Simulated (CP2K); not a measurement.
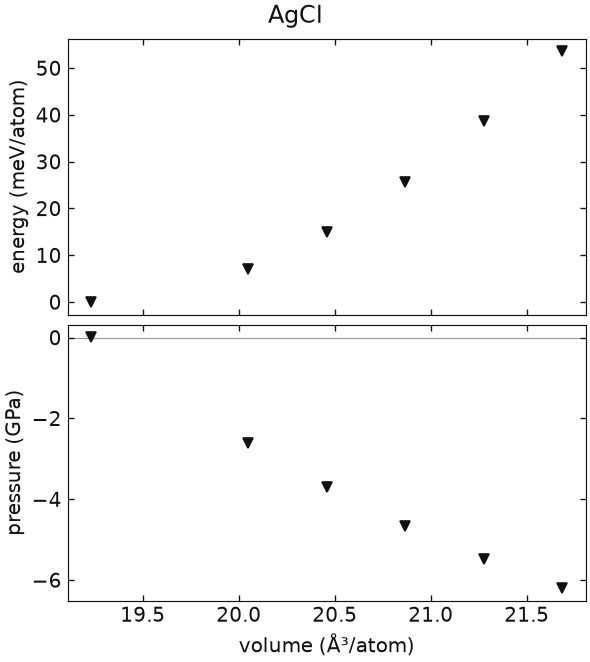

The picture above shows the energy and pressure against volume for AgCl, space group Fm-3m (No. 225).

Structure:
```
Ag Cl
1.0
     3.86787    0.00000    0.00000
     1.93394    3.34968    0.00000
     1.93394    1.11656    3.15811
Ag Cl
1 1
Direct
  0.00000 0.00000 0.00000
  0.50000 0.50000 0.50000
```

Computed with CP2K 2026.2: DFT in Gaussian orbitals with a plane-wave density, no spin polarisation; energies at scaled volumes of the given cell, shape and fractions fixed, counted from the fit's minimum, third-order Birch-Murnaghan fit. Level: LDA.

```json
{"setting": "k mesh", "value": "8×8×8"}
{"setting": "occupations", "value": "Fermi–Dirac"}
{"setting": "smearing width", "value": "0.05 eV"}
{"setting": "potentials", "value": "GTH PADE with UZH TZVP basis"}
{"setting": "density cutoff", "value": "6123 eV"}
{"setting": "program settings", "value": "ngrids 4, basis sets Ag TZVP-MOLOPT-PBE-GTH-q11, basis sets Cl TZVP-MOLOPT-PBE-GTH-q7, cutoff ry 450 Ry, rel cutoff ry 60 Ry"}
```

The point at volume 19.64 Å³/atom is left out of the plot. What does the calculation give there?

```tsv
volume (Å³/atom)	energy (meV/atom)	pressure (GPa)
19.64	1.81	-1.39
```

Note: the fit and the printed pressures don't fully agree, or the minimum lies near the end of the range.

Run time: the LDA equation of state behind this (2 atoms in its input) took 3.7 min (wall time) on 2 threads of Arm Neoverse V1. The host was shared with other jobs.
